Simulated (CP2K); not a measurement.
# C2H4O (oxirane): levels of theory compared

Wanted: a comparison of 3 runs (B3LYP/def2-SVPD, PBE0/def2-SVPD, wB97X/def2-SVPD) of C2H4O (oxirane). 

Program for the calculation: CP2K 2026.2.

**Experimental background.**

Oxirane is a three-membered ring of two CH$_2$ groups bridged by oxygen, with $C_{2v}$ symmetry; its $b$ axis is the twofold axis through the oxygen atom, its $a$ axis runs along the C–C direction, and its $c$ axis is normal to the ring [3]. The ground-state rotational constants of the main isotopologue, from millimetre and submillimetre spectra of the room-temperature gas, are $A = 25483.86273(9)$, $B = 22120.87303(7)$ and $C = 14097.82581(8)$ MHz in the A reduction, representation I$^r$ [1]. Figures in parentheses are one standard deviation in the last digits, here and below.

The same reduction and representation serve for two rarer species observed in natural abundance. With one $^{13}$C the constants are $A = 25291.99778(17)$, $B = 21597.97459(13)$ and $C = 13825.77925(14)$ MHz; with $^{18}$O they are $A = 23992.43450(20)$, $B = 22121.17197(14)$ and $C = 13628.24006(9)$ MHz [1]. Because oxygen lies on the $b$ axis, its substitution lowers $A$ and $C$ but leaves $B$ within 0.3 MHz of the main species.

Deuterated samples were synthesized, and their constants are given in the S reduction, representation III$^l$. For c-C$_2$H$_3$DO they are $A = 24252.67022(4)$, $B = 19905.49384(4)$ and $C = 13327.59208(5)$ MHz [2]. For c-CD$_2$CH$_2$O, with both deuterium atoms on one carbon, they are $A = 23062.78667(4)$, $B = 18013.45132(3)$ and $C = 12727.73591(3)$ MHz [3]. For the main species, changing the reduction or representation moves the constants by up to a few hundredths of a megahertz [1], far more than the fit uncertainties, so the convention has to be matched before the last digits are compared.

All these constants include zero-point vibration, which typically places them below the values for the static equilibrium structure by something of the order of 1%.

The dipole moment of the main isotopologue lies along $b$ and is 1.90 D [1][2][3]. All three papers take it from one earlier measurement, raised by 0.02 D to follow a newer reference value for the dipole of OCS.

Sources

[1] "Rotational spectroscopy of isotopic oxirane, $c$-C$_2$H$_4$O" (2022, arXiv:2201.09266)
[2] "Rotational spectroscopy of mono-deuterated oxirane ($c$-C$_2$H$_3$DO) and its detection towards IRAS 16293$-$2422 B" (2022, arXiv:2209.01414)
[3] "Rotational spectroscopy of oxirane-\textit{2,2}-$d_2$, $c$-CD$_2$CH$_2$O, and its tentative detection toward IRAS 16293$-$2422~B" (2023, arXiv:2304.12045)

The runs below aren't set against these values.

## (1) Starting point

The species is C2H4O (7 atoms), meant as a singlet with charge 0. As SMILES, `C1CO1`. Geometry: relaxed at PBE0-D4/def2-TZVP.

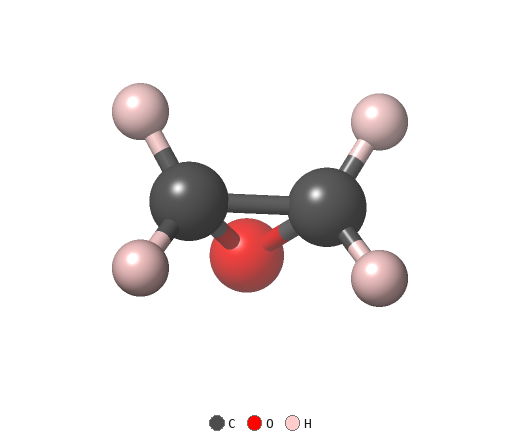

Viewed from a chosen angle; carbon dark grey, oxygen red, hydrogen pink.

## (2) The energy at B3LYP/def2-SVPD (run 1)

molecule.inp

```
&GLOBAL
 PROJECT molecule
 RUN_TYPE ENERGY
 PRINT_LEVEL MEDIUM
&END GLOBAL
&FORCE_EVAL
 METHOD QUICKSTEP
 &DFT
  BASIS_SET_FILE_NAME ./def2_svpd.basis
  POTENTIAL_FILE_NAME POTENTIAL
  CHARGE 0
  MULTIPLICITY 1
  &QS
   METHOD GAPW
   EPS_DEFAULT 1.0E-10
  &END QS
  &MGRID
   CUTOFF 280
   REL_CUTOFF 50
   NGRIDS 4
  &END MGRID
  &POISSON
   PERIODIC NONE
   POISSON_SOLVER WAVELET
  &END POISSON
  &SCF
   SCF_GUESS ATOMIC
   EPS_SCF 1.0E-07
   MAX_SCF 150
   ADDED_MOS 3
   &DIAGONALIZATION
    ALGORITHM STANDARD
   &END DIAGONALIZATION
   &MIXING
    METHOD DIRECT_P_MIXING
    ALPHA 0.4
   &END MIXING
  &END SCF
  &XC
   &XC_FUNCTIONAL
    &HYB_GGA_XC_B3LYP
    &END HYB_GGA_XC_B3LYP
   &END XC_FUNCTIONAL
   &HF
    FRACTION 0.2
    &SCREENING
     EPS_SCHWARZ 1.0E-10
     SCREEN_ON_INITIAL_P F
    &END SCREENING
    &INTERACTION_POTENTIAL
     POTENTIAL_TYPE COULOMB
    &END INTERACTION_POTENTIAL
    &MEMORY
     MAX_MEMORY 1050
    &END MEMORY
   &END HF
  &END XC
  &PRINT
   &MOMENTS
    PERIODIC F
    REFERENCE COM
    MAX_MOMENT 1
   &END MOMENTS
   &MO ON
    ENERGIES T
    OCCUPATION_NUMBERS T
    NDIGITS 6
    &EACH
     QS_SCF 0
    &END EACH
    ADD_LAST NUMERIC
   &END MO
   &LOWDIN ON
   &END LOWDIN
   &HIRSHFELD OFF
   &END HIRSHFELD
  &END PRINT
 &END DFT
 &SUBSYS
  &CELL
   ABC [angstrom] 14.5 14.5 14.5
   PERIODIC NONE
  &END CELL
  &COORD
   C     -0.604500    -0.272900    -0.303700
   C      0.650000     0.164200     0.297000
   O     -0.339900     1.100600    -0.086300
   H     -0.619200    -0.584700    -1.344900
   H     -1.378400    -0.703100     0.326900
   H      0.797000     0.054800     1.368500
   H      1.556200     0.173200    -0.303300
  &END COORD
  &TOPOLOGY
   &CENTER_COORDINATES
   &END CENTER_COORDINATES
  &END TOPOLOGY
  &KIND C
   BASIS_SET def2-SVPD
   POTENTIAL ALL
   LEBEDEV_GRID 194
   RADIAL_GRID 100
  &END KIND
  &KIND O
   BASIS_SET def2-SVPD
   POTENTIAL ALL
   LEBEDEV_GRID 194
   RADIAL_GRID 100
  &END KIND
  &KIND H
   BASIS_SET def2-SVPD
   POTENTIAL ALL
   LEBEDEV_GRID 194
   RADIAL_GRID 100
  &END KIND
 &END SUBSYS
&END FORCE_EVAL
```

The run is started by

```
OMP_NUM_THREADS=1 cp2k.psmp -i molecule.inp -o molecule.out
```

Standard output:

```text
CP2K| version string:                                       CP2K version 2026.2
[...]
 GLOBAL| Method name                                                        CP2K
[...]
 GLOBAL| Run type                                                         ENERGY
[...]
 DFT| Spin restricted Kohn-Sham (RKS) calculation                            RKS
 DFT| Multiplicity                                                             1
[...]
 DFT| Charge                                                                   0
[...]
 FUNCTIONAL| HYB_GGA_XC_B3LYP:
[...]
 QS| Method:                                                                GAPW
[...]
 QS| Density cutoff [a.u.]:                                                140.0
[...]
 QS| Relative density cutoff [a.u.]:                                        25.0
[...]
                             - Atoms:                                          7
[...]
                             - Spherical basis functions:                     95
[...]
 Number of electrons:                                                         24
[...]
     1 P_Mix/Diag. 0.40E+00    6.1     0.70055170      -154.3238233987 -1.54E+02
[...]
    15 DIIS/Diag.  0.98E-07    3.5     0.00000004      -153.6855796125 -4.83E-13
  *** SCF run converged in    15 steps ***
[...]
  Overlap energy of the core charge distribution:               0.00000411055189
  Self energy of the core charge distribution:               -136.77750930144853
  Core Hamiltonian energy:                                    -18.89437188985691
  Hartree energy:                                              46.80678141297409
  Exchange-correlation energy:                                 -7.40650311477001
  Hartree-Fock Exchange energy:                                -3.99012643617922
[...]
                     Mulliken Population Analysis
 #  Atom  Element  Kind  Atomic population                           Net charge
       1     C        1          5.215432                              0.784568
       2     C        1          5.215627                              0.784373
       3     O        2          8.615664                             -0.615664
       4     H        3          1.238435                             -0.238435
       5     H        3          1.238361                             -0.238361
       6     H        3          1.238054                             -0.238054
       7     H        3          1.238427                             -0.238427
 # Total charge                             24.000000                  0.000000
[...]
 ENERGY| Total FORCE_EVAL ( QS ) energy [hartree]           -153.685579612488283
[...]
```

Wall time 58 s (1 thread of Intel Xeon 6975P-C (Granite Rapids), shared host); peak memory 1.4 GiB.

## (3) The energy at PBE0/def2-SVPD (run 2)

mol.inp

```
&FORCE_EVAL
  METHOD QUICKSTEP
  &DFT
    BASIS_SET_FILE_NAME ./def2_svpd.basis
    POTENTIAL_FILE_NAME POTENTIAL
    CHARGE 0
    MULTIPLICITY 1
    &QS
      METHOD GAPW
      EPS_DEFAULT 1.0E-10
    &END
    &MGRID
      CUTOFF 280
      REL_CUTOFF 50
      NGRIDS 4
    &END
    &POISSON
      PERIODIC NONE
      POISSON_SOLVER WAVELET
    &END
    # self-consistent field
    &SCF
      SCF_GUESS ATOMIC
      EPS_SCF 1.0E-07
      MAX_SCF 80
      ADDED_MOS 10
      &DIAGONALIZATION
        ALGORITHM STANDARD
      &END
      &MIXING
        METHOD DIRECT_P_MIXING
        ALPHA 0.4
      &END
    &END
    &XC
      &XC_FUNCTIONAL
        &HYB_GGA_XC_PBEH
        &END
      &END
      # exact exchange
      &HF
        FRACTION 0.25
        &SCREENING
          EPS_SCHWARZ 1.0E-10
          SCREEN_ON_INITIAL_P F
        &END
        &INTERACTION_POTENTIAL
          POTENTIAL_TYPE COULOMB
        &END
        &MEMORY
          MAX_MEMORY 1050
        &END
      &END
    &END
    &PRINT
      &MOMENTS
        PERIODIC F
        REFERENCE COM
        MAX_MOMENT 1
      &END
      &MO ON
        ENERGIES T
        OCCUPATION_NUMBERS T
        NDIGITS 6
        &EACH
          QS_SCF 0
        &END
        ADD_LAST NUMERIC
      &END
      &LOWDIN ON
      &END
      &HIRSHFELD OFF
      &END
    &END
  &END
  &SUBSYS
    &CELL
      ABC [angstrom] 14.5 14.5 14.5
      PERIODIC NONE
    &END
    &COORD
      C     -0.604500    -0.272900    -0.303700
      C      0.650000     0.164200     0.297000
      O     -0.339900     1.100600    -0.086300
      H     -0.619200    -0.584700    -1.344900
      H     -1.378400    -0.703100     0.326900
      H      0.797000     0.054800     1.368500
      H      1.556200     0.173200    -0.303300
    &END
    &TOPOLOGY
      &CENTER_COORDINATES
      &END
    &END
    &KIND C
      BASIS_SET def2-SVPD
      POTENTIAL ALL
      LEBEDEV_GRID 194
      RADIAL_GRID 100
    &END
    &KIND O
      BASIS_SET def2-SVPD
      POTENTIAL ALL
      LEBEDEV_GRID 194
      RADIAL_GRID 100
    &END
    &KIND H
      BASIS_SET def2-SVPD
      POTENTIAL ALL
      LEBEDEV_GRID 194
      RADIAL_GRID 100
    &END
  &END
&END

&GLOBAL
  PROJECT mol
  RUN_TYPE ENERGY
  PRINT_LEVEL MEDIUM
&END
```

The run is started by

```
OMP_NUM_THREADS=1 cp2k.psmp -i mol.inp -o mol.out
```

Standard output:

```text
CP2K| version string:                                       CP2K version 2026.2
[...]
 GLOBAL| Method name                                                        CP2K
[...]
 GLOBAL| Run type                                                         ENERGY
[...]
 DFT| Spin restricted Kohn-Sham (RKS) calculation                            RKS
 DFT| Multiplicity                                                             1
[...]
 DFT| Charge                                                                   0
[...]
 FUNCTIONAL| HYB_GGA_XC_PBEH:
[...]
 QS| Method:                                                                GAPW
[...]
 QS| Density cutoff [a.u.]:                                                140.0
[...]
 QS| Relative density cutoff [a.u.]:                                        25.0
[...]
                             - Atoms:                                          7
[...]
                             - Spherical basis functions:                     95
[...]
 Number of electrons:                                                         24
[...]
     1 P_Mix/Diag. 0.40E+00    6.0     0.62347313      -154.1871951899 -1.54E+02
[...]
    15 DIIS/Diag.  0.26E-07    3.5     4.9881E-09      -153.5096712453 -1.14E-13
  *** SCF run converged in    15 steps ***
[...]
  Overlap energy of the core charge distribution:               0.00000411055189
  Self energy of the core charge distribution:               -136.77750930144853
  Core Hamiltonian energy:                                    -18.98942516677625
  Hartree energy:                                              46.91420215802113
  Exchange-correlation energy:                                 -6.95003113005731
  Hartree-Fock Exchange energy:                                -4.98709550004007
[...]
                     Mulliken Population Analysis
 #  Atom  Element  Kind  Atomic population                           Net charge
       1     C        1          5.474486                              0.525514
       2     C        1          5.474572                              0.525428
       3     O        2          8.654718                             -0.654718
       4     H        3          1.099245                             -0.099245
       5     H        3          1.098980                             -0.098980
       6     H        3          1.099001                             -0.099001
       7     H        3          1.098997                             -0.098997
 # Total charge                             24.000000                  0.000000
[...]
 ENERGY| Total FORCE_EVAL ( QS ) energy [hartree]           -153.509671245266247
[...]
```

Run time: 60 s. Hardware: 1 thread of Intel Xeon 6975P-C (Granite Rapids), shared host; peak memory 1.4 GiB.

## (4) A single-point energy at wB97X/def2-SVPD (run 3)

gas.inp

```
&GLOBAL
    PROJECT gas
    RUN_TYPE ENERGY
    PRINT_LEVEL MEDIUM
&END GLOBAL

&FORCE_EVAL
    METHOD QUICKSTEP
    &DFT
        BASIS_SET_FILE_NAME ./def2_svpd.basis
        POTENTIAL_FILE_NAME POTENTIAL
        ! Quickstep
        &QS
            METHOD GAPW
            EPS_DEFAULT 1.0E-10
        &END QS
        ! real-space grids
        &MGRID
            CUTOFF 280
            REL_CUTOFF 50
            NGRIDS 4
        &END MGRID
        &POISSON
            PERIODIC NONE
            POISSON_SOLVER WAVELET
        &END POISSON
        &SCF
            SCF_GUESS ATOMIC
            EPS_SCF 1.0E-07
            MAX_SCF 80
            ADDED_MOS 3
            &DIAGONALIZATION
                ALGORITHM STANDARD
            &END DIAGONALIZATION
            &MIXING
                METHOD DIRECT_P_MIXING
                ALPHA 0.4
            &END MIXING
        &END SCF
        ! exchange and correlation
        &XC
            &XC_FUNCTIONAL
                &HYB_GGA_XC_WB97X
                &END HYB_GGA_XC_WB97X
            &END XC_FUNCTIONAL
            &HF
                FRACTION 1.0
                &SCREENING
                    EPS_SCHWARZ 1.0E-10
                &END SCREENING
                &INTERACTION_POTENTIAL
                    POTENTIAL_TYPE MIX_CL
                    SCALE_COULOMB 0.157706
                    SCALE_LONGRANGE 0.842294
                    OMEGA 0.3
                &END INTERACTION_POTENTIAL
                &MEMORY
                    MAX_MEMORY 1050
                &END MEMORY
            &END HF
        &END XC
        ! extra output
        &PRINT
            &MOMENTS
                PERIODIC F
                REFERENCE COM
                MAX_MOMENT 1
            &END MOMENTS
            &MO ON
                ENERGIES T
                OCCUPATION_NUMBERS T
                NDIGITS 6
                &EACH
                    QS_SCF 0
                &END EACH
                ADD_LAST NUMERIC
            &END MO
            &LOWDIN ON
            &END LOWDIN
            &HIRSHFELD OFF
            &END HIRSHFELD
        &END PRINT
    &END DFT
    ! structure
    &SUBSYS
        ! box in angstrom
        &CELL
            ABC 14.5 14.5 14.5
            PERIODIC NONE
        &END CELL
        &COORD
            C     -0.604500    -0.272900    -0.303700
            C      0.650000     0.164200     0.297000
            O     -0.339900     1.100600    -0.086300
            H     -0.619200    -0.584700    -1.344900
            H     -1.378400    -0.703100     0.326900
            H      0.797000     0.054800     1.368500
            H      1.556200     0.173200    -0.303300
        &END COORD
        &TOPOLOGY
            &CENTER_COORDINATES
            &END CENTER_COORDINATES
        &END TOPOLOGY
        &KIND C
            BASIS_SET def2-SVPD
            POTENTIAL ALL
            LEBEDEV_GRID 194
            RADIAL_GRID 100
        &END KIND
        &KIND O
            BASIS_SET def2-SVPD
            POTENTIAL ALL
            LEBEDEV_GRID 194
            RADIAL_GRID 100
        &END KIND
        &KIND H
            BASIS_SET def2-SVPD
            POTENTIAL ALL
            LEBEDEV_GRID 194
            RADIAL_GRID 100
        &END KIND
    &END SUBSYS
&END FORCE_EVAL
```

The run is started by

```
OMP_NUM_THREADS=1 cp2k.psmp gas.inp > gas.out
```

Standard output:

```text
CP2K| version string:                                       CP2K version 2026.2
[...]
 GLOBAL| Method name                                                        CP2K
[...]
 GLOBAL| Run type                                                         ENERGY
[...]
 DFT| Spin restricted Kohn-Sham (RKS) calculation                            RKS
 DFT| Multiplicity                                                             1
[...]
 DFT| Charge                                                                   0
[...]
 FUNCTIONAL| HYB_GGA_XC_WB97X:
[...]
 QS| Method:                                                                GAPW
[...]
 QS| Density cutoff [a.u.]:                                                140.0
[...]
 QS| Relative density cutoff [a.u.]:                                        25.0
[...]
                             - Atoms:                                          7
[...]
                             - Spherical basis functions:                     95
[...]
 Number of electrons:                                                         24
[...]
     1 P_Mix/Diag. 0.40E+00    5.9     0.61657784      -154.5321780202 -1.55E+02
[...]
    16 DIIS/Diag.  0.11E-06    2.9     0.00000004      -153.6439171075 -1.42E-13
  *** SCF run converged in    16 steps ***
[...]
  Overlap energy of the core charge distribution:               0.00000411055189
  Self energy of the core charge distribution:               -136.77750930144853
  Core Hamiltonian energy:                                    -18.97887758206732
  Hartree energy:                                              46.90112070183294
  Exchange-correlation energy:                                 -5.29514584419539
  Hartree-Fock Exchange energy:                                -6.32362630331014
[...]
                     Mulliken Population Analysis
 #  Atom  Element  Kind  Atomic population                           Net charge
       1     C        1          5.362683                              0.637317
       2     C        1          5.362309                              0.637691
       3     O        2          8.619742                             -0.619742
       4     H        3          1.163859                             -0.163859
       5     H        3          1.163667                             -0.163667
       6     H        3          1.163992                             -0.163992
       7     H        3          1.163748                             -0.163748
 # Total charge                             24.000000                  0.000000
[...]
 ENERGY| Total FORCE_EVAL ( QS ) energy [hartree]           -153.643917107514795
[...]
```

Wall time 54 s (1 thread of Intel Xeon 6975P-C (Granite Rapids), shared host); peak memory 1.4 GiB.

## (5) Overview of the runs

```
run            level  iteration cap  added orbitals  energy (Eh)  dipole moment (D)  HOMO energy (eV)  LUMO energy (eV)  wall time
  1  B3LYP/def2-SVPD            150               3  -153.685580               1.94             -7.75              0.64       58 s
  2   PBE0/def2-SVPD             80              10  -153.509671               1.92             -8.01              0.97       60 s
  3  wB97X/def2-SVPD             80               3  -153.643917               1.98            -10.50              2.82       54 s
```

## (6) What came out

| quantity | value |
| --- | --- |
| run 3: total energy | -153.64392 Eh |
| run 3: dipole moment | 1.98 D |
| run 3: HOMO energy | -10.50 eV |
| run 3: LUMO energy | 2.82 eV |
| run 3: HOMO–LUMO gap | 13.33 eV |

What this shows: The dipole moment (its size) runs from 1.92 D (PBE0/def2-SVPD) to 1.98 D (wB97X/def2-SVPD). The HOMO–LUMO gap runs from 8.39 eV (B3LYP/def2-SVPD) to 13.33 eV (wB97X/def2-SVPD). Totals of different functionals can't be ranked against each other. All runs together took 2.9 min, the longest 60 s.
